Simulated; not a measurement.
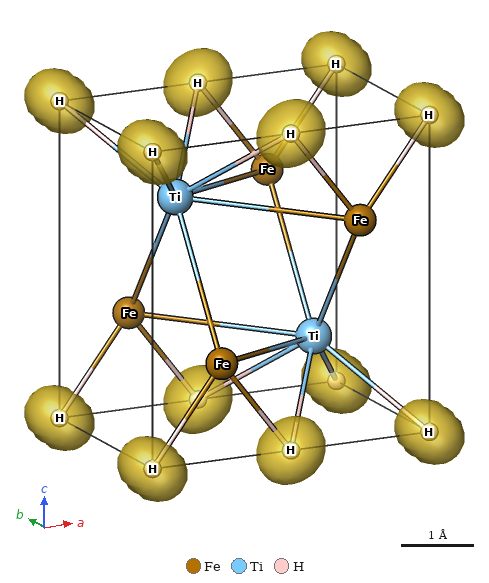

*TiFeH. Isosurface of the ELF at 0.85 (yellow), seen at an oblique angle. Core shells and regions of very low density are left out. Sticks mark near contacts.*

Space group Pmma; a structure from a database of computed crystals, not necessarily the ambient phase; computed pressure about −4 GPa in this cell; the program warned that a starting moment wasn't kept; spin-polarised, but the moments vanished.

Theory: Kohn-Sham DFT of a periodic cell, PBE, built-in PAW.

In a PAW calculation such maps are meaningful between the atoms, not at the nuclei.

Question: Where are the electrons localised?

Answer: The surface consists of two regions around hydrogen nuclei, counted in one cell of 6 atoms. Any copies at cell faces, edges or corners count once. Profiles from the grid: Fe–H (1.76 Å): the ELF climbs to about 1 towards the hydrogen. Ti–H (2.15 Å): the ELF climbs to about 1 towards the hydrogen.

Question: Does the calculation make it a metal, or give it a gap?

Answer: It is gapless in this calculation (a metal or semimetal).

The PBE single point behind this (6 atoms in its input) took 18 s of wall time on 2 threads of AMD EPYC 7B13 (Zen 3), with a peak memory of 0.69 GiB. The command was `dft run input.yaml --threads 2 --pin off --max-ram 5120MiB --backend cpu --events-out ev --progress --plain --runs-dir out`. The host was shared, so the time is rough. The program was a development build.
